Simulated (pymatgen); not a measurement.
# X-ray powder lines of Si

Si is cubic, space group Fd3̄m (No. 227). What is shown is a simulation from the crystal structure: X-rays of 0.6887 Å, from 2° to 30°, kinematic theory, the atoms at rest. Lines under 1 % of the strongest are left out. Each line is drawn as a peak 0.08° wide.

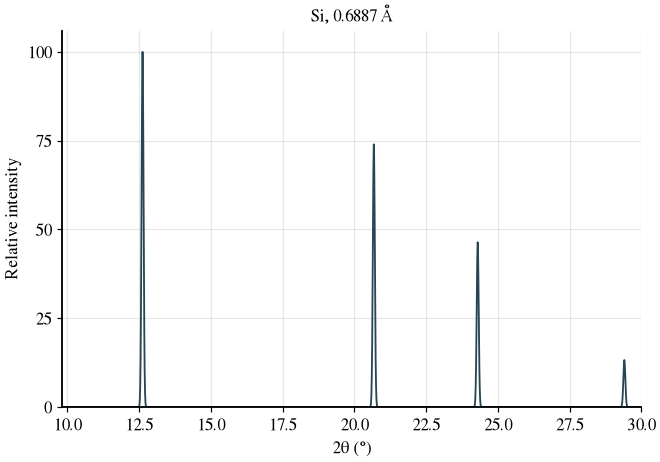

## Questions

1. Where would the line at 20.68° stand with Co Kα radiation (1.79026 Å)?
2. The line at 20.68° is (220). How long is the edge of the cubic cell?
3. What d belongs to the highest line, at 2θ = 12.62°?

## Answers

1. The spacing stays at 1.919 Å, so sin θ = 1.79026 / (2 × 1.919) = 0.4665 and 2θ = 55.6°.
2. a = d√8 = 1.919 × 2.828 = 5.43 Å.
3. d = λ / (2 sin θ) = 0.6887 / (2 × sin 6.310°) = 3.133 Å; the planes are (111).

The crystal structure behind this run, an ordinary form of Si, was measured under non-ambient conditions.

Measured cost: 3.5 s on 1 thread of Arm Neoverse N1, shared host (pymatgen, X-ray powder pattern, Si).
